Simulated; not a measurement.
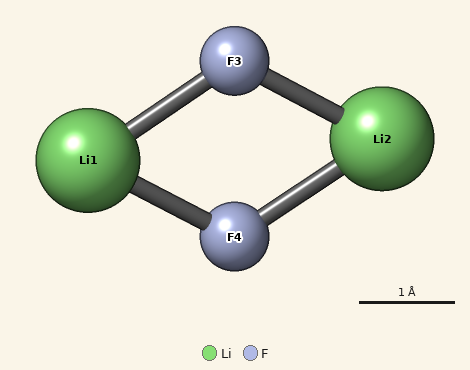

Fig. 1: The input geometry (ball-and-stick view, seen at a tilt; atoms are numbered from 1 in the order of the input). Sticks mark near contacts.

## Single-point calculation, with input and output: Li₂F₂

- system: Li₂F₂, multiplicity 3
- method: UKS wB97X-V/def2-TZVP

The geometry comes from this level: PBE-D4/def2-TZVP.

Input:
```yaml
crystal:
  periodic: [false, false, false]
  atoms:
    - {symbol: Li, position_ang: [-0.132061, -1.514995, -0.416413]}
    - {symbol: Li, position_ang: [0.152705, 1.517069, 0.401537]}
    - {symbol: F, position_ang: [0.571291, -0.263458, 0.777726]}
    - {symbol: F, position_ang: [-0.591935, 0.261383, -0.762850]}
basis:
  gaussian: {orbitals: def2-TZVP, initial_orbitals: start.molden}
magnetization: {spin_polarized: true, initial_magnetization: 2}
hamiltonian: {xc: {name: wB97X-V}}
scf: {omitted_lower_state_checks: [starts]}
output: {orbitals: {seedname: orbitals}}
```

Hardware: 4 threads of Intel Xeon, 31 GiB of memory available, shared host.

Run as:
```bash
dft run in.yaml --threads 4 --pin off --events-out ev --progress --plain --max-ram 3916MiB
```

Log:
```
Functional definition: wB97X-V
  name "wB97X-V"
  cite "Mardirossian & Head-Gordon, Phys. Chem. Chem. Phys. 16, 9904 (2014) doi:10.1039/C3CP54374A"
  cite "Becke, J. Chem. Phys. 107, 8554 (1997) doi:10.1063/1.475007"
  cite "Vydrov & Van Voorhis, J. Chem. Phys. 133, 244103 (2010) doi:10.1063/1.3521275"
  parameter omega = 0.3/bohr
  parameter cx = 0.167
  parameter cx1 = 0.603
  parameter cx2 = 1.194
  parameter css0 = 0.556
  parameter css1 = -0.257
  parameter cos0 = 1.219
  parameter cos1 = -1.850
  parameter b = 6.0
  parameter c = 0.01
  exchange = spin_sum(e_x_unif_sr(omega)*poly(b97_u_x, 1 - cx, cx1, cx2)) + cx*exact_x_sr(omega) + exact_x_lr(omega)
  correlation = spin_sum(e_c_pw_same_spin*poly(b97_u_same, css0, css1))
      + integral(e_c_pw_opposite_spin*poly(b97_u_opposite, cos0, cos1)) + vv10(b, c)
these checks for a lower state are left out or cut short: starts
570 factors; their error is unknown
170 factors; integrals over basis functions are off by at most 2.8e-5 eV
mean field evaluation 1: about -5842.3624 eV, gradient 5.7e0 eV
mean field evaluation 2: about -5842.3950 eV, gradient 1.1e-1 eV
mean field evaluation 4: about -5842.4081 eV, gradient 3.0e-3 eV
mean field evaluation 8: about -5842.4081 eV, gradient 1.8e-5 eV
mean field -5842.40808367 eV, -214.7045369483 hartree, gradient 3.6e-6 eV, S^2 2.005690; 0 other end points of the search recorded, 0 dependent functions left out
reference -5842.40808677 eV, -214.7045370625 hartree; 13, 11 occupied and 77, 79 virtual orbitals, 570 factors
Total energy: -5842.40808677 eV, -214.7045370625 hartree
Checks for a lower state left out: starts
```

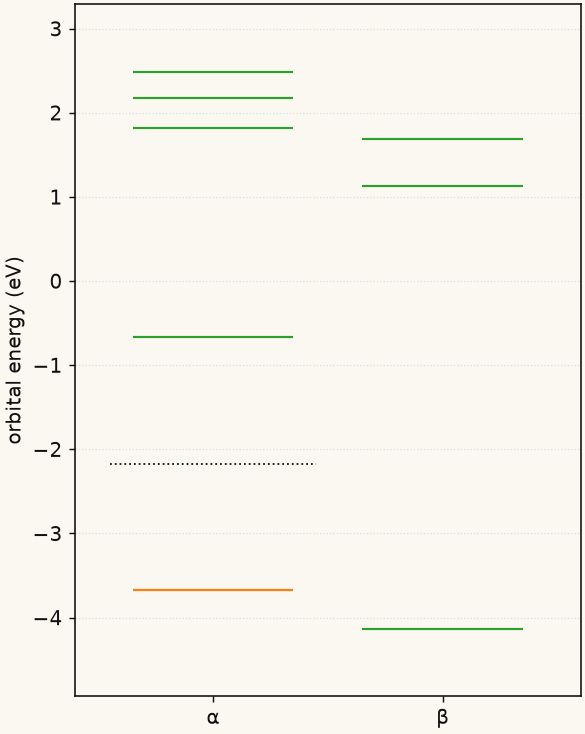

Fig. 2: Orbital energies near the frontier for α and β spins; the dotted line parts filled from empty levels, and levels within 0.02 eV of each other stand side by side. α: highest filled −3.67 eV, lowest empty −0.67 eV, 3.00 eV apart; β: highest filled −14.18 eV, lowest empty −4.13 eV, 10.05 eV apart.

Summary:

| quantity | value |
| --- | --- |
| outcome | converged |
| total energy | −5842.4081 eV |
| ⟨S²⟩ | 2.006 |
| SCF solution under orbital rotations | stable |
| HOMO (either spin) | −3.67 eV |
| LUMO (either spin) | −4.13 eV |
| wall time | 2.7 s (CPU time 9.9 s) |
| peak memory | 0.32 GiB |
